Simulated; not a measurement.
# Run report: CaNi, single-point calculation

CaNi (2 atoms in the cell), computed with DFT, LDA, PAW with the program's default frozen-core files, scalar-relativistic, spin-polarised.

The structure derives from a Materials Project entry. It belongs to a series of runs on one base structure; here: stretched by +10 % along [0.577, 0.577, 0.577] at fixed volume; collinear moments without spin-orbit coupling, PAW files.

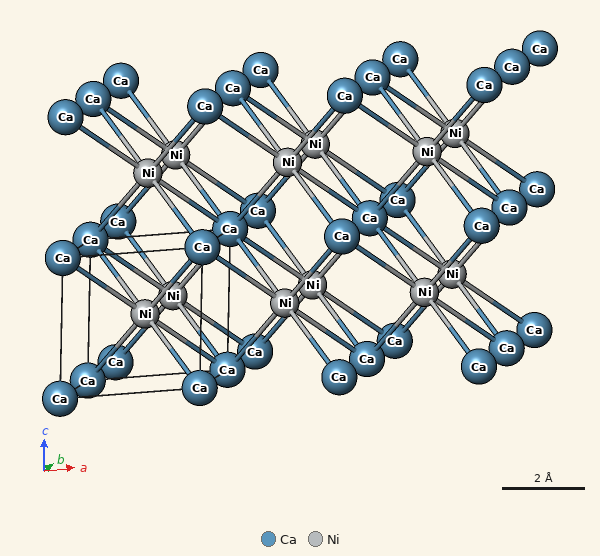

Fig. 1: The input geometry (ball-and-stick view of the cell of the calculation, repeated 3 × 2 × 2, seen slightly off an axis). Near neighbours in the crystal (not all of them lie inside the picture): Ca has 6 Ni at 2.88 Å; Ni has 6 Ca at 2.88 Å.

Input
```yaml
crystal:
  lattice:
    - [3.4342904339, 0.1673643337, 0.1673643337]
    - [0.1673643337, 3.4342904339, 0.1673643337]
    - [0.1673643337, 0.1673643337, 3.4342904339]
  atoms:
    - { symbol: Ca, position: [0.0, 0.0, 0.0] }
    - { symbol: Ni, position: [0.5, 0.5, 0.5], spin: 1.5 }
magnetization:
  spin_polarized: true
kpoints:
  mp_grid: { grid: [9, 9, 9] }
scf:
  occupations: { method: fermi_dirac, width: 0.025 }
  lower_state_search: "off"
hamiltonian:
  xc: lda
  pseudopotentials: { kind: paw }
output:
  forces: true
  stress: true
  eigenvalues: true
```

Command:
```bash
dft run input.yaml --threads 4 --pin off --max-ram 8192MiB --backend cpu --events-out ev --progress --plain --runs-dir out
```

What the program printed
```
Engine: dft, aarch64-unknown-linux-gnu
Pseudopotentials: kind: paw
Pseudopotential: Ca, paw, valence charge 10, recommended cutoff 420 eV (normal), Ca.paw
Pseudopotential: Ni, paw, valence charge 18, recommended cutoff 420 eV (normal), Ni.paw
Functional definition: SPW92
  exchange = slater_x
  correlation = pw_c
Crystal: 2 atoms, lattice volume = 40.226 Å³
Basis set: ecut = 420 eV, 811 PW (Γ)
Bands: 19, of which v1, the nominal top of the filled ones, is band 14 counted from 1 (13 counted from 0)
Symmetry: 12 space group operations
Space group: R-3m (ITA 166), of the structure as read, at distance tolerance 3.4e-5 Å
Magnetic group: BNS 166.97 (UNI 1327), of the structure as read, at distance tolerance 3.4e-5 Å
k-points: 85 of 729
Non-local potential: Ca, projectors of the file, l = 0: 3, l = 1: 2, l = 2: 2
Non-local potential: Ni, projectors of the file, l = 0: 3, l = 1: 2, l = 2: 3, l = 3: 1
PAW form: soft (Blöchl's): semilocal exchange-correlation on the pseudo side does not see the compensation charge
PAW frozen core: Ca, regenerated for the run's functional, and the local potential with it (the file was generated under x = pbe(κ = 0.804, μ = 0.2195149727645171), c = pbe(β = 0.06672455060314922))
PAW frozen core: Ni, regenerated for the run's functional, and the local potential with it (the file was generated under x = pbe(κ = 0.804, μ = 0.2195149727645171), c = pbe(β = 0.06672455060314922))
PAW one-centre angular grid: Ca, 110 points (default); XC on 64 Gauss nodes
PAW one-centre angular grid: Ni, 590 points (default); XC on 64 Gauss nodes
Initial density: superposition of atomic densities (chi_scale 0.1, normalization cell, long waves kept (reshape's long-wave potential 0.00 eV rms))
Starting moments: Σ|m| = 1.5 μB on 1 of 2 sites
Initial wavefunctions: pseudopotential atomic-orbital guess
Functional: x = slater, c = lda
SCF iter   1: F=—  HF=-7545.831872 eV  |F-HF|=—  |Δ(HF+E_count)|=         —  Δρ=9.00e-2 (↑9.00e-2 ↓3.59e-2)  dr2=4.78e0  dr2_m=5.25e-1  M=0.584 μB ∫|m|=1.161 μB  β_m=0.30  ethr=3.10e-3  ⟨swp⟩=6.6  Hψ=18161  notcnv=0
preconditioner: auto → Kerker (q_TF=auto, 2.568 Å⁻¹)  [metal: Δε(μ)=0.006 eV  Ē_g=11.147 eV  σ=0.025 eV  W_gap=0.06  n_scr=12 (ndim 8)  ℏωp=24.8 eV  f_vac=0.000  D(μ)=2.93/eV (n_scr^D=26)]
spin=Collinear: Kerker preconditioning applied to the charge; magnetization (m = ρ↑ − ρ↓) channel mixes plain (no charge-response kernel on spin).
SCF iter   2: F=—  HF=-7546.060837 eV  |F-HF|=—  |Δ(HF+E_count)|=   2.29e-1  Δρ=1.45e-1 (↑1.80e-2 ↓1.45e-1)  dr2=5.69e0  dr2_m=1.94e0  M=0.161 μB ∫|m|=0.396 μB  β_m=0.30  ethr=3.10e-3  ⟨swp⟩=2.3  Hψ=7627  notcnv=0  defer=88
SCF iter   3: F=—  HF=-7545.672674 eV  |F-HF|=—  |Δ(HF+E_count)|=   3.88e-1  Δρ=6.12e-2 (↑2.64e-2 ↓6.12e-2)  dr2=4.38e-1  dr2_m=6.71e-1  M=0.213 μB ∫|m|=0.541 μB  β_m=0.30  ethr=3.10e-3  ⟨swp⟩=2.1  Hψ=6058  notcnv=0  defer=125
SCF iter   4: F=—  HF=-7545.715283 eV  |F-HF|=—  |Δ(HF+E_count)|=   4.26e-2  Δρ=3.87e-2 (↑3.87e-2 ↓2.12e-2)  dr2=1.16e-1  dr2_m=3.20e-1  M=0.220 μB ∫|m|=0.559 μB  β_m=0.30  ethr=1.56e-3  ⟨swp⟩=2.1  Hψ=5498  notcnv=0  defer=132
SCF iter   5: F=—  HF=-7545.723559 eV  |F-HF|=—  |Δ(HF+E_count)|=   8.28e-3  Δρ=3.72e-2 (↑2.00e-2 ↓3.72e-2)  dr2=1.25e-1  dr2_m=2.97e-1  M=0.169 μB ∫|m|=0.425 μB  β_m=0.30  ethr=4.14e-4  ⟨swp⟩=2.8  Hψ=6262  notcnv=0  defer=124
SCF iter   6: F=—  HF=-7545.728040 eV  |F-HF|=—  |Δ(HF+E_count)|=   4.48e-3  Δρ=2.22e-2 (↑2.22e-2 ↓1.98e-2)  dr2=2.15e-3  dr2_m=1.62e-1  M=0.163 μB ∫|m|=0.411 μB  β_m=0.30  ethr=4.14e-4  ⟨swp⟩=2.0  Hψ=4562  notcnv=0  defer=125
SCF iter   7: F=—  HF=-7545.741028 eV  |F-HF|=—  |Δ(HF+E_count)|=   1.30e-2  Δρ=1.94e-2 (↑1.94e-2 ↓1.45e-2)  dr2=6.91e-3  dr2_m=1.06e-1  M=0.147 μB ∫|m|=0.376 μB  β_m=0.30  ethr=7.67e-6  ⟨swp⟩=2.0  Hψ=5969  notcnv=0  defer=125
Mixer restart at iter 7: flushing history
spin-set hold released at iteration 7 (site moments contracting): the magnetisation degrees of freedom join the quasi-Newton model from the next iteration; the mixer history was flushed
SCF iter   8: F=—  HF=-7545.747663 eV  |F-HF|=—  |Δ(HF+E_count)|=   6.63e-3  Δρ=1.54e-2 (↑1.37e-2 ↓1.54e-2)  dr2=9.54e-4  dr2_m=7.81e-2  M=0.131 μB ∫|m|=0.331 μB  β_m=0.65  ethr=7.67e-6  ⟨swp⟩=1.9  Hψ=4144  notcnv=0  defer=125
SCF iter   9: F=—  HF=-7545.807099 eV  |F-HF|=—  |Δ(HF+E_count)|=   5.94e-2  Δρ=2.91e-2 (↑2.91e-2 ↓1.79e-2)  dr2=6.38e-1  dr2_m=1.18e-2  M=0.075 μB ∫|m|=0.245 μB  β_m=0.15  ethr=3.41e-6  ⟨swp⟩=3.5  Hψ=7712  notcnv=0  defer=125  recentre
SCF iter  10: F=—  HF=-7545.755721 eV  |F-HF|=—  |Δ(HF+E_count)|=   5.14e-2  Δρ=1.11e-2 (↑9.33e-3 ↓1.11e-2)  dr2=1.03e-3  dr2_m=3.83e-2  M=0.107 μB ∫|m|=0.264 μB  β_m=0.43  ethr=3.41e-6  ⟨swp⟩=2.6  Hψ=7962  notcnv=0  defer=117
SCF iter  11: F=—  HF=-7545.764799 eV  |F-HF|=—  |Δ(HF+E_count)|=   9.08e-3  Δρ=2.32e-3 (↑2.32e-3 ↓1.87e-3)  dr2=3.96e-5  dr2_m=1.61e-3  M=0.038 μB ∫|m|=0.087 μB  β_m=0.72  ethr=3.41e-6  ⟨swp⟩=2.0  Hψ=6188  notcnv=0  defer=116
SCF iter  12: F=—  HF=-7545.765609 eV  |F-HF|=—  |Δ(HF+E_count)|=   8.10e-4  Δρ=1.05e-3 (↑1.05e-3 ↓3.94e-4)  dr2=5.77e-4  dr2_m=5.02e-5  M=0.009 μB ∫|m|=0.018 μB  β_m=0.86  ethr=1.41e-7  ⟨swp⟩=2.2  Hψ=5929  notcnv=0  defer=116
SCF iter  13: F=—  HF=-7545.765663 eV  |F-HF|=—  |Δ(HF+E_count)|=   5.41e-5  Δρ=7.25e-4 (↑7.25e-4 ↓5.75e-4)  dr2=5.15e-4  dr2_m=3.35e-6  M=0.003 μB ∫|m|=0.004 μB  β_m=0.92  ethr=1.41e-7  ⟨swp⟩=2.0  Hψ=4087  notcnv=0  defer=116
SCF iter  14: F=—  HF=-7545.765629 eV  |F-HF|=—  |Δ(HF+E_count)|=   3.43e-5  Δρ=7.70e-5 (↑7.70e-5 ↓1.77e-5)  dr2=2.03e-6  dr2_m=3.89e-7  M=-0.000 μB ∫|m|=0.002 μB  β_m=0.96  ethr=1.41e-7  ⟨swp⟩=2.0  Hψ=4093  notcnv=0  defer=116
iter 15 did not close the SCF: its close was put off for a magnetic moment that had not settled (scf_convergence_deferred on its scf_iter line)
SCF iter  15: F=-7545.765629 eV  HF=-7545.765629 eV  |F-HF|=5.76e-8  |Δ(HF+E_count)|=   3.49e-7  Δρ=1.94e-5 (↑1.94e-5 ↓3.45e-6)  dr2=8.53e-8  dr2_m=3.95e-8  M=-0.000 μB ∫|m|=0.000 μB  β_m=0.98  ethr=3.57e-10  ⟨swp⟩=6.5  Hψ=14283  notcnv=0
SCF iter  16: F=-7545.765629 eV  HF=-7545.765629 eV  |F-HF|=2.40e-8  |Δ(HF+E_count)|=   2.02e-8  Δρ=4.75e-6 (↑4.75e-6 ↓4.37e-6)  dr2=2.82e-8  dr2_m=2.59e-11  M=0.000 μB ∫|m|=0.000 μB  ethr=3.05e-10  ⟨swp⟩=2.0  Hψ=9542  notcnv=0
WARN: the starting moments were not kept: the SCF closed with an absolute magnetisation of 1.2e-5 μB, where they sum to 1.5 μB in size (1 site). That is at most 0.1 of that sum. Measured as dr2_m measures the in/out step, that magnetisation stands 1.9e-10 eV from none, at or under the dr2_threshold of 1.0e-7 eV: it is no larger than a step whose dr2_m would equal this threshold. The system may hold no moment; this SCF shows only that its start led to no more than that. To try another start: raise the starting moments (crystal.atoms[].spin, magnetization.per_species, magnetization.initial_magnetization, or on a non-collinear deck that types none of these the spinor_matrix: blocks that start its atoms; where the total moment is fixed, keep their sum and leave initial_magnetization as it is; typed ones take the place of any that the run laid by itself, positive ones on a crystal's lanthanoids without a Hubbard term where scf.initial_density.shell_occupations: [] is typed) or, if the notice of its spin-set hold's release reads "site moments contracting" or "site moments show no strong build", lengthen the hold (scf.mixing.spin_hold: { on: { confirm: 4 } }). Each may lead to a state that holds a moment. A second SCF, from the converged charge density, with the starting moments and any scf.initial_density.shell_occupations laid on it anew, would have followed, and was not run: the deck does not ask for one (magnetization.retry_lost_moments is false, the default). To let it run, set magnetization.retry_lost_moments: true and run the deck again, where that key's refused combinations let it; where memory then withholds it, that run's warning says so.
SCF 1 converged in 16 iterations: F = -7545.765629 eV  dr2 = 2.82e-8
  greatest PAW one-centre occupation: 1.002 electrons in one spin orbital (limit 2), on the Ni atom at site 1 (counted from 0), in its partial waves of l = 1
```

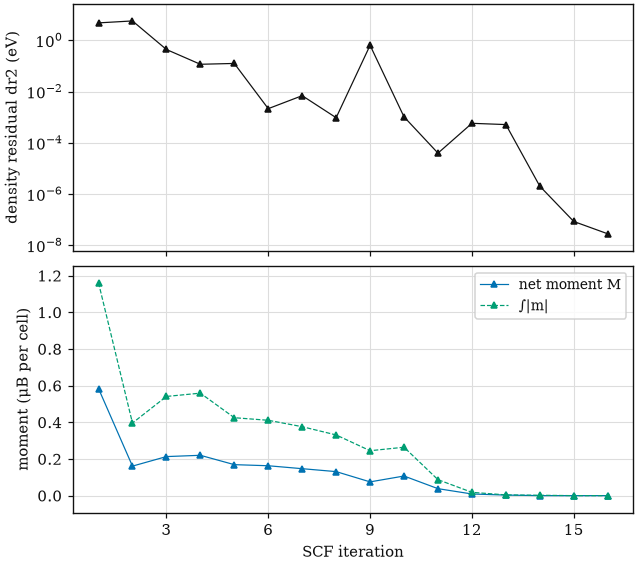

Fig. 2: Convergence of the self-consistent field: density residual dr2 and magnetic moment against the SCF iteration. The residual falls unevenly and jumps up by a factor of two or more 3 times on the way down. The net moment goes from 0.6 to 0.0 μB per cell, and ∫|m| falls to zero.

```
SCF converged after 16 iterations
Magnetization: 0.0000 μB (14.0000 up, 14.0000 down)
Absolute magnetization: 0.0000 μB (∫|ρ↑−ρ↓|, with the PAW one-centre terms)
Spin contamination: 0.0000 ħ² per cell (⟨S²⟩ above its minimum at these occupations)
Per-site moments (μB) at R_I (Å): [(-1.142437697790463e-6, 1.1883291078063016), (8.562457300414435e-6, 1.1883291078063016)]
Free energy (F): -7545.765629 eV
Harris-Foulkes:  -7545.765629 eV  (|F-HF|=2.40e-8)
Internal energy: -7545.763073 eV  (E = F + TS)
E sigma→0 (E₀):  -7545.764351 eV
Entropy (-TS):   -0.002557 eV (-1.278 meV/atom)
Fermi energy:    9.521449 eV
--- Per-component energies (eV) ---
  E_band       = -530.530268
  E_kinetic    = 564.704539
  E_local      = -5256.139430  (includes V_loc(G=0)·N_el)
  E_nonlocal   = 713.768463
  E_hartree    = 2165.299390
  E_xc         = -218.283487
  E_vxc        = -277.508219  (∫ρ·V_xc dr)
  E_paw        = -2387.074168  (= ΣΔE_a)
  E_vpaw       = -605.968616  (= ΣTr[D̂ρ^β])
  E_aug_tail   = 0.000385  (compensation charges beyond the density's cutoff)
  E_ewald      = -3128.756052
  E_core_change = 0.717286  (= ΣΔE_core)
  E_smearing   = -0.002557  (= −TS)
  E_closure    = -0.000000  (closes the sum)
  Σ components = -7545.765629   (vs F -7545.765629, Δ=0.00e0)
--- Forces (eV/Å), atoms counted from 1 ---
  atom   1  Ca    -0.00000000     0.00000000    -0.00000000
  atom   2  Ni     0.00000000     0.00000000     0.00000000
  max |Σ_I F_I| component: 1.09e-28 eV/Å
--- Stress (GPa, compression-positive) ---
       -5.323739      -1.688182      -1.688182
       -1.688182      -5.323739      -1.688182
       -1.688182      -1.688182      -5.323739
  P = ⅓ Tr σ = -5.3237 GPa (-53.237 kbar)
--- Band table (eV; the first three rows and the last of 170) ---
  k-point 0 ↑: bands = ["-91.8465", "-52.7099", "-52.7099", "-52.6653", "-30.2311", "-11.4084", "-11.4084", "-11.3760", "4.2067", "7.8158", "7.8158", "8.6851", "8.6851", "8.9457", "12.4111", "12.4111", "15.3117", "15.4719", "15.4719"]
  k-point 1 ↑: bands = ["-91.8465", "-52.7100", "-52.7099", "-52.6654", "-30.2278", "-11.4394", "-11.4057", "-11.3806", "4.3985", "7.8630", "7.8648", "8.6832", "8.6997", "8.9290", "12.2997", "12.3694", "14.8180", "14.9039", "15.3792"]
  k-point 2 ↑: bands = ["-91.8465", "-52.7104", "-52.7098", "-52.6656", "-30.2194", "-11.5321", "-11.3989", "-11.3769", "4.9514", "7.9789", "7.9871", "8.6808", "8.7305", "8.8958", "11.7089", "12.2424", "13.9950", "14.2761", "15.3172"]
  k-point 84 ↓: bands = ["-91.8463", "-52.7114", "-52.7114", "-52.6674", "-30.1536", "-11.6532", "-11.5976", "-11.5961", "8.2405", "8.3554", "8.3980", "8.8576", "9.0119", "9.5313", "9.8129", "10.2113", "13.0786", "15.6106", "15.8666"]
```

Key numbers

| quantity | value |
| --- | --- |
| outcome | converged |
| space group (tolerance 0.01 Å) | R-3m (166) |
| electrons treated | 28 |
| free energy | −7545.7656 eV |
| Fermi energy | 9.521 eV |
| net moment of the cell | 0.00 μB |
| integrated absolute moment | 0.00 μB |
| pressure | −5.32 GPa |
| largest force (length of the vector) | under 0.001 eV/Å |
| hardware | 4 threads of Arm Neoverse V1, 24 GiB of memory available, shared host |
| wall time | 3.4 s (CPU time 12 s) |
| peak memory | 0.38 GiB |

Remarks

The program warns: some starting moments were not kept. The cell is under a tension of 5.3 GPa at this level, so it is not at its equilibrium volume.
